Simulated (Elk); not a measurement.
```xyz
6
Lattice="2.7058 0.0000 0.0000 -1.3529 2.3433 0.0000 0.0000 0.0000 25.7048" Properties=species:S:1:pos:R:3 pbc="T T T"
Ru    1.3529    0.7811    7.4999
Ru    0.0000    1.5622    9.6408
Ru    1.3529    0.7811   11.7818
Ru    0.0000    1.5622   13.9230
Ru    1.3529    0.7811   16.0639
Ru    0.0000    1.5622   18.2049
```

Not relaxed (largest force 0.8 eV/Å).

Method: Kohn-Sham DFT of a periodic cell, PBE, APW+lo (Elk).

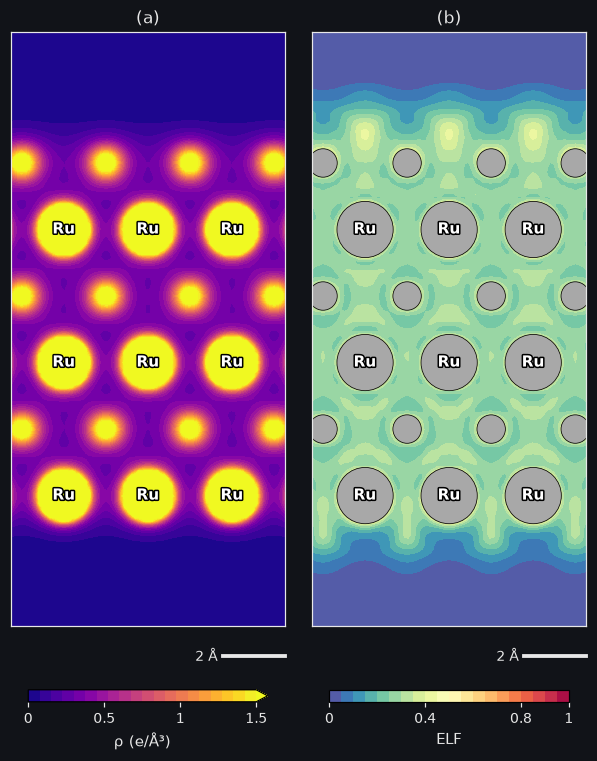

Ru (slab). (a) electron density; (b) ELF on the (11̄0) plane of the calculation cell, a cut from vacuum to vacuum. Grey discs cover the atomic cores in the ELF map.

The calculation treats all electrons.

What does the map show?

Answer. Atoms in the plane: Ru.
Atoms just off the plane (Ru, 0.8 Å away) can leave unmarked features too.
Ru–Ru (2.71 Å): the density is about 0.38 e/Å³ at the midpoint; the ELF is about 0.30 at the midpoint (no shared electron pair shows on this line).
The density dies away to nearly zero in the vacuum.

The PBE single point behind this (6 atoms in its input) took 61 s (wall time) on 8 threads of Arm Neoverse V2. Launch command: `OMP_NUM_THREADS=8 elk`. The host was shared with other jobs, which can slow a run.
